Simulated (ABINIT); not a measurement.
BaF2 (Fm-3m): how ε∞ follows the gap

The empty bands of BaF2 (Fm-3m) are shifted up rigidly by Δ, and ε∞ is computed for each shift.

Cell: a, b, c = 4.384, 4.384, 4.384 Å (primitive vectors), 3 atoms.

Method: ABINIT 10.8.3, LDA, independent particles, k-mesh 9×9×9, Lorentzian half width 0.04 eV.

Launch of the response step: `optic optic.abi`. The series took 59 s in all, its band step included, on 4 threads of Arm Neoverse V2, with other jobs on the host.

```
Δ (eV)     ε∞
  0.00  2.484
  0.40  2.438
  0.80  2.395
  1.20  2.354
  1.60      ?
  2.00  2.281
```

With one effective transition at E₀ and fixed dipole strength, ε∞ − 1 = A/(E₀ + Δ), so 1/(ε∞ − 1) is linear in Δ.

Working, on the rows shown:

| x = Δ (eV) | y = 1/(ε∞ − 1) |
| --- | --- |
| 0 | 0.673854 |
| 0.4 | 0.69541 |
| 0.8 | 0.716846 |
| 1.2 | 0.738552 |
| 2 | 0.78064 |

Means: x̄ = 0.88, ȳ = 0.72106. Σ(x − x̄)(y − ȳ) = 0.1265, Σ(x − x̄)² = 2.368. Slope = 0.1265 / 2.368 = 0.05343; intercept = ȳ − slope · x̄ = 0.67404. Turned back into ε∞, the line misses the rows shown by at most 0.00072.

**Question.** Fill in the last column of the withheld row.

**Answer.** At x = 1.6 the line gives y = 0.75953, that is 2.317. The run gave 2.317, so the interpolation holds to the digits printed.

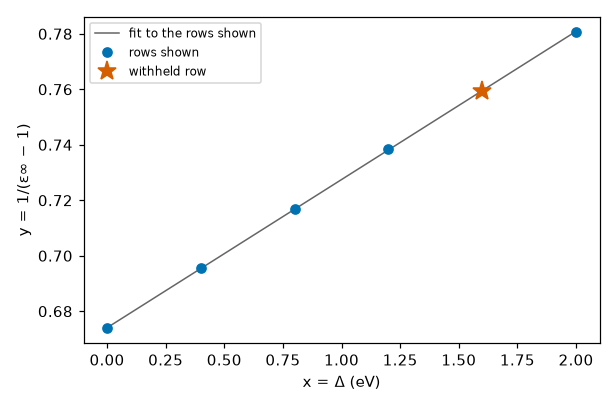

Refitted with all rows, the slope is 0.05338 and the intercept 0.67405. These give E₀ = intercept/slope = 12.6 eV, far above the least direct gap of 6.53 eV: most of the screening comes from transitions well over the edge. Over the first step ε∞ falls by 5 % per eV. Excitons are left out and so are local fields; LDA gaps are as a rule too small. The values come from a sum over the points of one k-mesh and carry its error, which grows as the direct gap shrinks. Spin-orbit coupling is left out.

[Logs are printed without paths, hosts, clocks, repeated set-up lines and the standing remarks that a program may print on its own settings, such as how far it seeks lower states.]
